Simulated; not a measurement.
# MnCl₂: density of states by spin

MnCl₂ (space group R3̄m, No. 166), with a = 3.686 Å and c = 17.470 Å. Calculated with the r²SCAN functional (a plane-wave cutoff of 500 eV and 10 × 10 × 10 k-points); the density of states was taken on 12 × 12 × 12 k-points. Moments: Mn 4.5 μB, on a single atom of the cell. Other orders can lie lower.

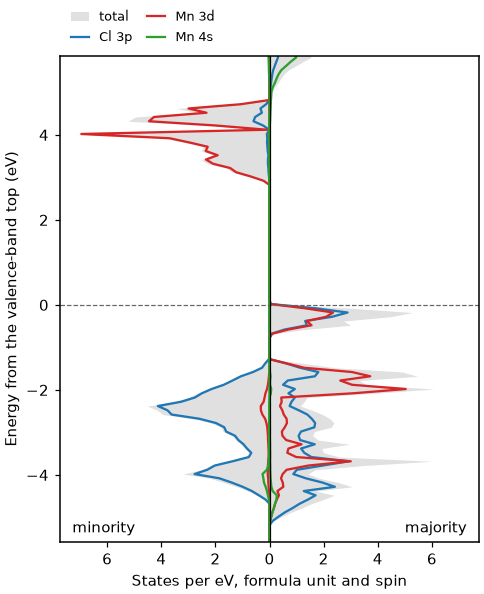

Filled majority states outnumber filled minority ones by 5.00 per formula unit: that is the net spin moment in μB. The gap is 2.9 eV wide, both spins counted. Averaged over filled and empty states, the Mn 3d states of the two spins are centred at −2.2 and 3.6 eV, an exchange splitting of 5.8 eV.

r²SCAN as a rule gives too small a gap.

The run (SCF, bands and DOS, r2SCAN, spin-polarised, MnCl2, 3 atoms, k-mesh 10×10×10, cutoff 500 eV, dense mesh 12×12×12) took 15 s on 4 threads of Intel Xeon Platinum 8581C at 2.30GHz (Emerald Rapids), shared host.
